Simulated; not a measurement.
# TiCo3: exchange against strain, a fit and a prediction

One exchange coupling of TiCo3 was computed for several values of isotropic strain. Fit a simple law to all rows but one, and predict the row left out.

Main program and level: unnamed code; PBEsol; plane-wave spin-polarised DFT, collinear, PAW, exchange couplings from one run's states; PAW set soft_1.

In doubt: couplings from runs with rigid moments are approximate, which bears on exchange couplings and what follows from them.

## Step 1: The starting structure

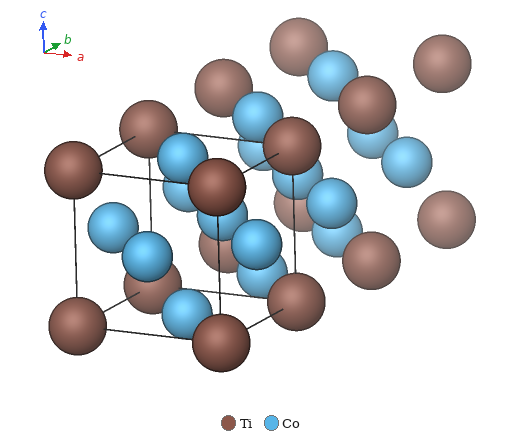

The starting structure, seen slightly off an axis (titanium brown, cobalt blue). 1×3×1 cells are drawn. Some periodic images of atoms are drawn too.

Coordinates:

```cif
data_structure
_symmetry_space_group_name_H-M 'P 1'
_symmetry_Int_Tables_number 1
_cell_length_a 3.5710
_cell_length_b 3.5710
_cell_length_c 3.5710
_cell_angle_alpha 90.000
_cell_angle_beta 90.000
_cell_angle_gamma 90.000
_cell_volume 45.54
loop_
_atom_site_label
_atom_site_type_symbol
_atom_site_fract_x
_atom_site_fract_y
_atom_site_fract_z
_atom_site_occupancy
Ti1 Ti 0.00000 0.00000 0.00000 1
Co2 Co 0.00000 0.50000 0.50000 1
Co3 Co 0.50000 0.00000 0.50000 1
Co4 Co 0.50000 0.50000 0.00000 1
```

## Step 2: The reference run

Contents of input.yaml:

```yaml
crystal:
  lattice:
    - [3.571, 0.0, 0.0]
    - [0.0, 3.571, 0.0]
    - [0.0, 0.0, 3.571]
  atoms:
    - { symbol: Ti, position: [0.0, 0.0, 0.0] }
    - { symbol: Co, position: [0.0, 0.5, 0.5], spin: 0.9 }
    - { symbol: Co, position: [0.5, 0.0, 0.5], spin: 0.9 }
    - { symbol: Co, position: [0.5, 0.5, 0.0], spin: 0.9 }
magnetization:
  spin_polarized: true
kpoints:
  mp_grid: { grid: [12, 12, 12] }
  band_path:
    path:
      - [0.0, 0.0, 0.0]
      - [0.0, 0.5, 0.0]
      - [0.5, 0.5, 0.0]
      - [0.0, 0.0, 0.0]
      - [0.5, 0.5, 0.5]
      - [0.0, 0.5, 0.0]
      - [0.5, 0.5, 0.5]
    npoints: 11
hamiltonian:
  xc: pbesol
  pseudopotentials: { kind: paw, paw: { folder: soft_1 }, xc_functional: pbe }
scf:
  occupations: { method: fermi_dirac, width: 0.1 }
  lower_state_search: "off"
output:
  write_bands: true
  eigenstates:
    nscf_kmesh: { grid: [12, 12, 12] }
    top_band: c64
    exchange_couplings: { magnetic: [{ species: Co }], moments: rigid }
checkpoint:
  read: ground.run
```

Command:

```console
dft run input.yaml --threads 4 --pin off --max-ram 8192MiB --backend cpu --events-out ev --progress --plain --runs-dir out
```

Numbers of over 12 decimals in the logs are rounded to 6 here.

The program printed:

```text
[...]
k-point 0 ↑: bands = [... 28 lower, 18.0473, 18.3503, 18.3503, 18.3503, 20.5206, 20.5206, 21.3538, 21.3538, ... 4 higher]
  k-point 1 ↑: bands = [... 28 lower, 18.0118, 18.2027, 18.2027, 18.3504, 20.2194, 20.4806, 20.9105, 20.9105, ... 4 higher]
  k-point 2 ↑: bands = [... 28 lower, 17.8255, 17.8255, 17.9066, 18.3507, 19.4202, 20.3702, 20.4432, 20.4432, ... 4 higher]
  k-point 83 ↓: bands = [... 28 lower, 17.9962, 18.8142, 18.8142, 18.8142, 19.1083, 19.1083, 19.1083, 20.5460, ... 4 higher]
[key lines of the parts left out:]
SCF converged after 2 iterations
Magnetization: 2.1621 μB (32.5811 up, 30.4189 down)
Free energy (F): -17754.104606 eV
Fermi energy:    18.197711 eV
```

It took 43 s on 4 threads of Arm Neoverse V1, shared host; peak memory 0.67 GiB.

The state is ferrimagnetic, the couplings are taken by the formula for rigid moments, and E = −Σ J_ij e_i·e_j over ordered pairs of unit vectors. The series follows the Co–Co pairs at 2.53 Å that are the strongest in this run. The other runs scale the cell and the atoms with it by 1 + ε, without relaxing, and converge the same order anew.

## Step 3: The series

| strain ε (%) | J (meV) | mean-field temperature (K) | largest moment (μB) | cheapest rotation on the mesh | gap |
| --- | --- | --- | --- | --- | --- |
| -1 | 0.3441 | 27.3 | 0.24 | not negative | none |
| 0 | 4.25 | 343 | 0.87 | not negative | none |
| +1 | 5.552 | 479 | 1.02 | not negative | none |
| +2 | ? | ? | ? | ? | ? |
| +4 | 5.935 | 553 | 1.16 | not negative | none |

Not in the table, since the run failed, left the order or spin state, lacked empty bands or strained the cell another way: isotropic strain -2 % and isotropic strain -4 %. The cheapest rotation is the lowest energy of a small turn of the moments; a negative one marks a state that is not the lowest by its couplings. Wanted: J at strain ε = +2 %.

## Step 4: The fit

J is a net of several terms, and no law is assured; as a first guess try a power of the distance, |J| ∝ d^(−n), a straight line of ln|J| against ln(1 + ε): ln|J| = a + b ln(1 + ε), with n = −b.

| x = ln(1 + ε) | y = ln\|J\| | x − x̄ | y − ȳ | fit |
| --- | --- | --- | --- | --- |
| -0.01005 | -1.067 | -0.0198 | -2.04 | 0.09512 |
| 0 | 1.447 | -0.00978 | 0.478 | 0.5379 |
| 0.009950 | 1.714 | 1.7e-4 | 0.745 | 0.9763 |
| 0.03922 | 1.781 | 0.0294 | 0.812 | 2.266 |

With x̄ = 0.009780 and ȳ = 0.9688, least squares gives b = Σ(x − x̄)(y − ȳ)/Σ(x − x̄)² = 44.06 and a = ȳ − b x̄ = 0.5379. At x = 0.01980 the line gives y = 1.410, so J = 4.10 meV.

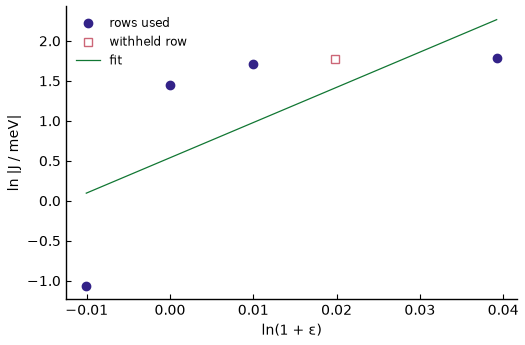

The straight-line fit, with the withheld run beside it.

## Step 5: Outcome

```json
{
 "J predicted by the fit": "4.10 meV",
 "J of the withheld run": "5.92 meV",
 "mean-field temperature of the withheld run": "530 K",
 "largest moment of the withheld run": "1.08 μB",
 "its cheapest rotation and gap": "not negative, none"
}
```

In words: The fit predicts 4.10 meV, and the withheld run gave 5.92 meV: a miss of 31 %. The line holds the rows used within 220 % of J, so this law does not describe the series. No exponent is read from so poor a fit. At constrained moments the reference run gives 5.61 meV for these pairs.

**Limits.** Computed site moments are counted inside spheres whose size follows the cell. Couplings at rigid moments can miss size and sign. Atoms were strained with the cell and not relaxed. Temperatures are mean-field values for classical spins, which lie above the model's own transition. Against total energies, removing the moments altogether costs 3.9 meV a magnetic atom in free energy at this smearing and 5.7 meV at zero width, no more than the order of the 44 meV that disordering costs in the model, so a model of fixed moments is doubtful. The cell is a database entry; whether it is the phase that this substance takes at low temperature was not checked, so the results belong to this structure alone. The program's own search for lower states was off in the run that this rests on.

[Logs and program files are shortened in this print: banners, set-up blocks, solver, clock and traceback lines can be left out without a mark of their own.]

[Logs are printed without paths, hosts, clocks, repeated set-up lines and the standing remarks that a program may print on its own settings, such as how far it seeks lower states.]

[Hosts, paths, dates, database ids (printed as entryN), source tags and the programs' standing remarks are cut or masked in the printed files.]

[Where a cell is said to come from a database of computed structures, the database is the Materials Project.]
